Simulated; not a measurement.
System: the rhodium ion Rh⁷⁺, configuration [Ar] 3d10 4s1 4p6 4d3 (high spin). Theory: scalar-relativistic Kohn-Sham, LDA (Slater exchange, Perdew-Wang correlation), spin-polarised, spherical densities, finite nucleus (computed with the in-house radial solver).

Wanted: the radial spin density.

The curve integrates to 4 unpaired electrons, held by 4s (+1) and 4d (+3). Its largest value, 4.55 electrons/bohr, lies near r = 0.96 bohr. Regions of the opposite sign are negligible.

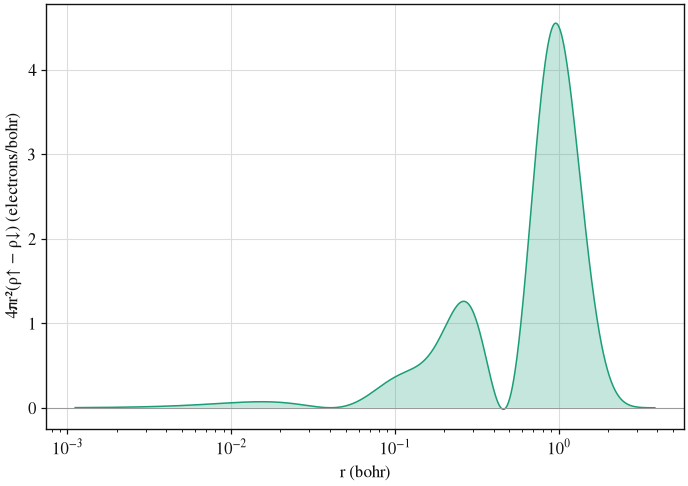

The run behind this took 0.13 s on one thread (processor not recorded).
